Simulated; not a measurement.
# Au 5d states at the surface of Au

A free-standing slab of Au with (100) faces, 6 atomic layers thick. Calculated with the PBEsol functional (a plane-wave cutoff of 420 eV and 18 × 18 × 1 k-points). Curves are smoothed (Gaussian, σ = 0.15 eV).

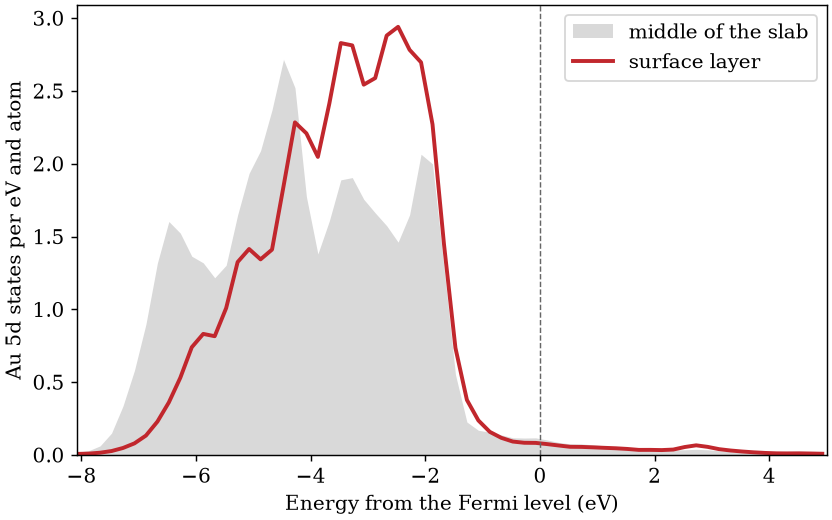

In the range drawn the filled Au 5d states of a surface atom lie at −3.49 eV on average, those of an atom in the middle of the slab at −4.14 eV. At the Fermi level the surface atom has 0.080 Au 5d states per eV, the inner one 0.11. The slab keeps the crystal's own surface cell. The real face rebuilds itself, which changes the states at the Fermi level.

Spin–orbit coupling is left out; it splits the Au 5d level in two, over 1 eV apart. So thin a slab has no true bulk in its middle.

The run (SCF, states at listed k-points and DOS, PBEsol, Au, 6 atoms, k-mesh 18×18×1, cutoff 420 eV) took 7.7 s on 8 threads of AMD EPYC 7B13 (Zen 3), shared host.
